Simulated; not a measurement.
# B2H7NSi: one molecule under many settings, part 2 of 2

Gaussian basis; the settings change from run to run.

## Step 7: SPW92/def2-TZVP

This run has coordinates scaled by 1.05, relativity set to scalar.

in.yaml

```yaml
crystal:
  periodic: [false, false, false]
  atoms:
    - {symbol: B, position_ang: [-1.077254, 1.547897, 0.050043]}
    - {symbol: B, position_ang: [-0.325123, 0.034074, 0.403695]}
    - {symbol: N, position_ang: [-0.506573, -0.921382, 1.491440]}
    - {symbol: Si, position_ang: [1.146196, -0.481752, -1.077189]}
    - {symbol: H, position_ang: [-2.063715, 1.632221, -0.730530]}
    - {symbol: H, position_ang: [-0.564954, 2.642878, 0.407830]}
    - {symbol: H, position_ang: [-1.197888, -0.783493, 2.279463]}
    - {symbol: H, position_ang: [0.039561, -1.822885, 1.573099]}
    - {symbol: H, position_ang: [0.527523, -0.622036, -2.507016]}
    - {symbol: H, position_ang: [1.795519, -1.861120, -0.700518]}
    - {symbol: H, position_ang: [2.295273, 0.575644, -1.168689]}
basis:
  gaussian: {orbitals: def2-TZVP}
hamiltonian: {xc: {name: SPW92}, pseudopotentials: {relativity: scalar}}
```

Command:

```
> dft run in.yaml --threads 2 --pin off --events-out ev --progress --plain --max-ram 4352MiB
```

The log of the run:

```text
Functional definition: SPW92
  name "SPW92"
  cite "Dirac, Proc. Camb. Phil. Soc. 26, 376 (1930) doi:10.1017/S0305004100016108"
  cite "Slater, Phys. Rev. 81, 385 (1951) doi:10.1103/PhysRev.81.385"
  cite "Perdew & Wang, Phys. Rev. B 45, 13244 (1992) doi:10.1103/PhysRevB.45.13244"
  exchange = slater_x
  correlation = pw_c
1053 factors; their error is unknown
mean field evaluation 1: about -10779.9922 eV, gradient 6.6e1 eV
mean field evaluation 2: about -10747.9500 eV, gradient 1.2e2 eV
mean field evaluation 4: about -10789.3964 eV, gradient 1.1e1 eV
mean field evaluation 8: about -10789.7753 eV, gradient 1.8e-1 eV
mean field evaluation 16: about -10789.7560 eV, gradient 3.7e-4 eV
mean field -10789.75603072 eV, -396.5162205695 hartree, gradient 1.1e-5 eV, S^2 0.000000; 0 other end points of the search recorded, 0 dependent functions left out
reference -10789.75607822 eV, -396.5162223153 hartree; 19, 19 occupied and 153, 153 virtual orbitals, 1053 factors
Total energy: -10789.75607822 eV, -396.5162223153 hartree
Relativity: scalar
```

Wall time 0.75 s (2 threads of INTEL XEON PLATINUM 8581C at 2.10GHz, shared host).

## Step 8: HSE06/6-31G*

Set apart from the defaults: coordinates scaled by 1.12, a point charge of 1.00 e beside it.

in.yaml

```yaml
crystal:
  periodic: [false, false, false]
  atoms:
    - {symbol: B, position_ang: [-1.149071, 1.651090, 0.053379]}
    - {symbol: B, position_ang: [-0.346798, 0.036345, 0.430608]}
    - {symbol: N, position_ang: [-0.540345, -0.982807, 1.590870]}
    - {symbol: Si, position_ang: [1.222609, -0.513869, -1.149001]}
    - {symbol: H, position_ang: [-2.201296, 1.741036, -0.779232]}
    - {symbol: H, position_ang: [-0.602618, 2.819070, 0.435018]}
    - {symbol: H, position_ang: [-1.277747, -0.835726, 2.431427]}
    - {symbol: H, position_ang: [0.042199, -1.944410, 1.677973]}
    - {symbol: H, position_ang: [0.562691, -0.663505, -2.674150]}
    - {symbol: H, position_ang: [1.915220, -1.985195, -0.747219]}
    - {symbol: H, position_ang: [2.448291, 0.614020, -1.246602]}
basis:
  gaussian: {orbitals: "6-31G*", point_charges: [{charge: 1.00, position_ang: [6.270, 0.648, -0.760]}]}
hamiltonian: {xc: {name: HSE06}}
output: {forces: true}
```

Same command.

The log of the run, cut to the lines that bear on the results:

```text
Functional definition: HSE06
  name "HSE06"
  cite "Heyd, Scuseria & Ernzerhof, J. Chem. Phys. 118, 8207 (2003) doi:10.1063/1.1564060"
  cite "Krukau, Vydrov, Izmaylov & Scuseria, J. Chem. Phys. 125, 224106 (2006) doi:10.1063/1.2404663"
  cite "Heyd & Scuseria, J. Chem. Phys. 120, 7274 (2004) doi:10.1063/1.1668634"
  cite "Ernzerhof & Perdew, J. Chem. Phys. 109, 3313 (1998) doi:10.1063/1.476928"
  cite "Perdew, Burke & Ernzerhof, Phys. Rev. Lett. 77, 3865 (1996) doi:10.1103/PhysRevLett.77.3865"
  parent pbe
[...]
  # The whole range is PBE's own exchange, as in plane waves. The composition of these papers is wPBEh.
[...]
810 factors; integrals over basis functions are off by at most 8.4e-4 eV
123 factors; integrals over basis functions are off by at most 5.1e-7 eV
[...]
Atom 1 at    -0.346798     0.036345     0.430608 Å, force    -0.341314    -1.431941     1.809108 eV/Å
Atom 2 at    -0.540345    -0.982807     1.590870 Å, force     0.222066     0.581322    -0.664876 eV/Å
Atom 3 at     1.222609    -0.513869    -1.149001 Å, force    -0.201756    -0.475453    -0.084176 eV/Å
Atom 4 at    -2.201296     1.741036    -0.779232 Å, force     1.960457    -0.221159     1.573935 eV/Å
Atom 5 at    -0.602618     2.819070     0.435018 Å, force    -0.970782    -2.178205    -0.659393 eV/Å
Atom 6 at    -1.277747    -0.835726     2.431427 Å, force     2.468541    -0.487611    -2.885361 eV/Å
Atom 7 at     0.042199    -1.944410     1.677973 Å, force    -2.020023     3.274235    -0.321521 eV/Å
Atom 8 at     0.562691    -0.663505    -2.674150 Å, force     1.009687     0.230673     2.036025 eV/Å
Atom 9 at     1.915220    -1.985195    -0.747219 Å, force    -0.716510     1.923445    -0.594191 eV/Å
Atom 10 at     2.448291     0.614020    -1.246602 Å, force    -1.337075    -1.389874     0.101108 eV/Å
Dipole moment:    -0.487379    -0.262646     0.534207 e Å
```

Run time: 1.1 s. Hardware: 2 threads of INTEL XEON PLATINUM 8581C at 2.10GHz, shared host.

Largest force 3.861 eV/Å, dipole 3.70 D.

## Step 9: wB97M-V/aug-cc-pVTZ

Set apart from the defaults: unrestricted orbitals, atoms shaken by 0.03 Å.

in.yaml

```yaml
crystal:
  periodic: [false, false, false]
  atoms:
    - {symbol: B, position_ang: [-1.015425, 1.483759, 0.038560]}
    - {symbol: B, position_ang: [-0.277474, 0.003511, 0.373149]}
    - {symbol: N, position_ang: [-0.492781, -0.861160, 1.455137]}
    - {symbol: Si, position_ang: [1.071278, -0.426659, -1.029882]}
    - {symbol: H, position_ang: [-2.017392, 1.593458, -0.680242]}
    - {symbol: H, position_ang: [-0.604343, 2.522863, 0.376813]}
    - {symbol: H, position_ang: [-1.138137, -0.745857, 2.193676]}
    - {symbol: H, position_ang: [-0.004656, -1.744842, 1.511928]}
    - {symbol: H, position_ang: [0.478954, -0.541118, -2.407327]}
    - {symbol: H, position_ang: [1.729600, -1.760173, -0.613418]}
    - {symbol: H, position_ang: [2.191541, 0.606940, -1.096328]}
basis:
  gaussian: {orbitals: aug-cc-pVTZ}
magnetization: {spin_polarized: true, initial_magnetization: 0}
hamiltonian: {xc: {name: wB97M-V}}
```

Same command.

The log of the run, cut to the lines that bear on the results:

```text
Functional definition: wB97M-V
  name "wB97M-V"
  cite "Mardirossian & Head-Gordon, J. Chem. Phys. 144, 214110 (2016) doi:10.1063/1.4952647"
  cite "Becke, J. Chem. Phys. 107, 8554 (1997) doi:10.1063/1.475007"
  cite "Vydrov & Van Voorhis, J. Chem. Phys. 133, 244103 (2010) doi:10.1063/1.3521275"
  # Of w^i u^j: cxij and so on, Table III.
[...]
  gx(w, u) = 1 - cx + cx01*u + cx10*w
  gss(w, u) = css00 + css04*u^4 + css10*w + css20*w^2 + css43*w^4*u^3
  gos(w, u) = cos00 + cos10*w + (cos20 + cos21*u)*w^2 + (cos60 + cos61*u)*w^6
[...]
      + integral(e_c_pw_mod_opposite_spin*gos(b97_w_opposite, b97_u_opposite)) + vv10(b, c)
1460 factors; their error is unknown
627 factors; integrals over basis functions are off by at most 2.6e-5 eV
[...]
mean field -10832.86049634 eV, -398.1002804638 hartree, gradient 1.9e-5 eV, S^2 0.000000; 0 other end points of the search recorded, 0 dependent functions left out
reference -10832.86059030 eV, -398.1002839169 hartree; 19, 19 occupied and 330, 330 virtual orbitals, 1460 factors
Total energy: -10832.86059030 eV, -398.1002839169 hartree
```

It took 26 s on 2 threads of INTEL XEON PLATINUM 8581C at 2.10GHz, shared host; peak memory 1.5 GiB.

⟨S²⟩ 0.000.

## Step 10: r2SCANh/cc-pVTZ

in.yaml

```yaml
crystal:
  periodic: [false, false, false]
  atoms:
    - {symbol: B, position_ang: [-1.025956, 1.474187, 0.047660]}
    - {symbol: B, position_ang: [-0.309641, 0.032451, 0.384472]}
    - {symbol: N, position_ang: [-0.482451, -0.877506, 1.420419]}
    - {symbol: Si, position_ang: [1.091615, -0.458812, -1.025894]}
    - {symbol: H, position_ang: [-1.965442, 1.554496, -0.695743]}
    - {symbol: H, position_ang: [-0.538052, 2.517027, 0.388409]}
    - {symbol: H, position_ang: [-1.140846, -0.746184, 2.170917]}
    - {symbol: H, position_ang: [0.037678, -1.736081, 1.498190]}
    - {symbol: H, position_ang: [0.502403, -0.592415, -2.387634]}
    - {symbol: H, position_ang: [1.710018, -1.772495, -0.667160]}
    - {symbol: H, position_ang: [2.185974, 0.548232, -1.113037]}
basis:
  gaussian: {orbitals: cc-pVTZ}
hamiltonian: {xc: {name: r2SCANh}}
output: {forces: true}
```

Launched as before.

The log of the run, cut to the lines that bear on the results:

```text
Functional definition: r2SCANh
  name "r2SCANh"
  cite "Bursch, Neugebauer, Ehlert & Grimme, J. Chem. Phys. 156, 134105 (2022) doi:10.1063/5.0086040"
  cite "Furness, Kaplan, Ning, Perdew & Sun, J. Phys. Chem. Lett. 11, 8208 (2020) doi:10.1021/acs.jpclett.0c02405"
  cite "Furness, Kaplan, Ning, Perdew & Sun, J. Phys. Chem. Lett. 11, 9248 (2020) doi:10.1021/acs.jpclett.0c03077"
  parent r2scan
[...]
1294 factors; their error is unknown
[...]
mean field -10832.58729168 eV, -398.0902403777 hartree, gradient 6.5e-5 eV, S^2 0.000000; 0 other end points of the search recorded, 0 dependent functions left out
[...]
reference -10832.58730459 eV, -398.0902408523 hartree; 19, 19 occupied and 203, 203 virtual orbitals, 1294 factors
Total energy: -10832.58730459 eV, -398.0902408523 hartree
Atom 0 at    -1.025956     1.474187     0.047660 Å, force     0.010022    -0.004256    -0.010620 eV/Å
Atom 1 at    -0.309641     0.032451     0.384472 Å, force    -0.067956     0.120693    -0.017870 eV/Å
Atom 2 at    -0.482451    -0.877506     1.420419 Å, force    -0.001101    -0.109723     0.099113 eV/Å
Atom 3 at     1.091615    -0.458812    -1.025894 Å, force     0.027226    -0.002877    -0.032519 eV/Å
Atom 4 at    -1.965442     1.554496    -0.695743 Å, force     0.061474     0.004119     0.041514 eV/Å
Atom 5 at    -0.538052     2.517027     0.388409 Å, force    -0.032531    -0.059215    -0.029888 eV/Å
Atom 6 at    -1.140846    -0.746184     2.170917 Å, force     0.056478    -0.018338    -0.057808 eV/Å
Atom 7 at     0.037678    -1.736081     1.498190 Å, force    -0.051062     0.068401     0.006166 eV/Å
Atom 8 at     0.502403    -0.592415    -2.387634 Å, force     0.013562     0.002046     0.012947 eV/Å
Atom 9 at     1.710018    -1.772495    -0.667160 Å, force    -0.005286     0.013857    -0.005434 eV/Å
Atom 10 at     2.185974     0.548232    -1.113037 Å, force    -0.010826    -0.014706    -0.005600 eV/Å
Dipole moment:    -0.128129    -0.286101     0.423007 e Å
```

Wall time 4 s (2 threads of INTEL XEON PLATINUM 8581C at 2.10GHz, shared host); peak memory 0.57 GiB.

Largest force 0.148 eV/Å, dipole 2.53 D.

## Step 11: The runs in one table

```csv
level,charge,multiplicity,geometry,functions,energy (eV),time
BLYP/def2-TZVPD,0,1,relaxed,217,-10833.756,1.2 s
HSE06/6-31G*,-1,2,relaxed,78,-10841.314,10 s
B2GP-PLYP/pcseg-2,0,1,shaken,222,-10825.606,3.5 s
wB97X-V/cc-pVDZ,0,1,shaken,95,-10830.374,17 s
wPBEh/def2-SVP,0,1,relaxed,95,-10822.843,3.9 s
SPW92/def2-TZVP,0,1,scaled,172,-10789.756,0.75 s
HSE06/6-31G*,0,1,"scaled, point charge",78,-10823.376,1.1 s
wB97M-V/aug-cc-pVTZ,0,1,shaken,349,-10832.861,26 s
r2SCANh/cc-pVTZ,0,1,relaxed,222,-10832.587,4 s
```

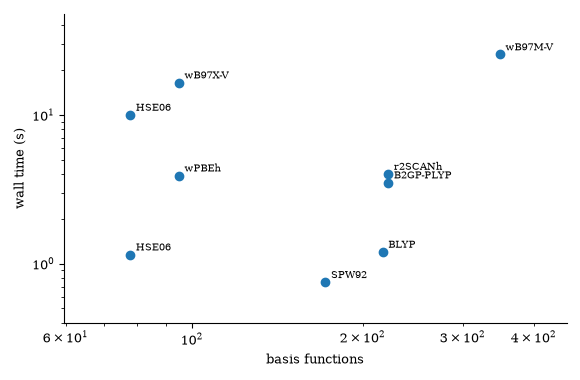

Wall time against the number of basis functions (shared host).

## Step 12: Summary of results

This closing draws on all 2 parts.

```
                                         quantity                      value
                                             runs                          9
                                         quickest    SPW92/def2-TZVP, 0.75 s
                                          slowest  wB97M-V/aug-cc-pVTZ, 26 s
spread of total energies, same state and geometry                    10.9 eV
                  dipole, same state and geometry             2.53 to 2.67 D
```

What this shows: Run time spans a factor of 34, from SPW92/def2-TZVP to wB97M-V/aug-cc-pVTZ. The jobs differ in tasks and options as well as level. The totals spread over 11 eV; they can't be compared across methods or bases. At the PBE0-D4/def2-TZVP geometry and in the same state, runs without warnings or point charges leave forces up to 0.30 eV/Å (wPBEh/def2-SVP).

Hardware for the timed runs behind this: 2 threads of Intel Xeon Platinum 8581C. The machines were shared with other jobs. The program was a development build.
